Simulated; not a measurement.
# Which axis? Three views of SiS₂

SiS₂ (space group I4̄2d, No. 122), a = 5.291 Å and c = 8.697 Å. This is the relaxed structure, by PBEsol with D3(BJ) dispersion.

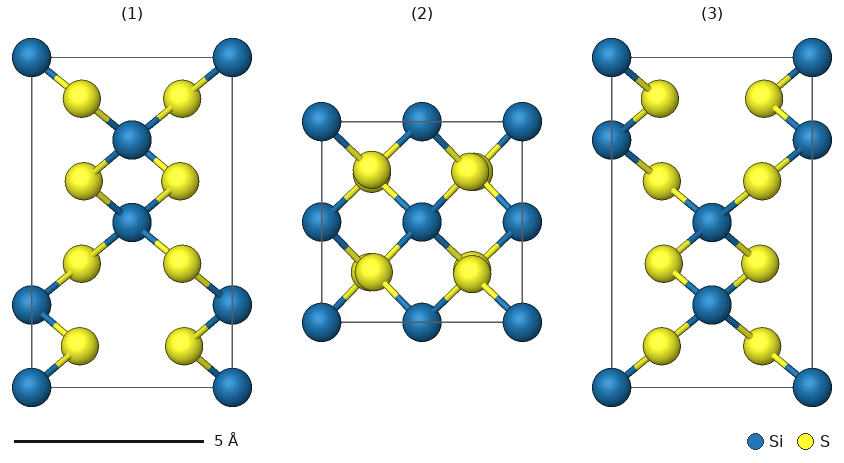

## Questions

1. Which panel looks down c?

## Answers

1. Panel (2). Down c the outline of a tetragonal cell is a square, 5.29 Å on a side. The other two show rectangles of 5.29 by 8.70 Å.

Atoms that lie behind one another merge in such a view: the 21 balls drawn show at 16 places down a, 16 places down b and 15 places down c.

The run (cell relaxation, PBEsol+D3(BJ), SiS2, 6 atoms, k-mesh 8×8×8, cutoff 420 eV) took 33 s on 4 threads of Arm Neoverse N1, shared host.
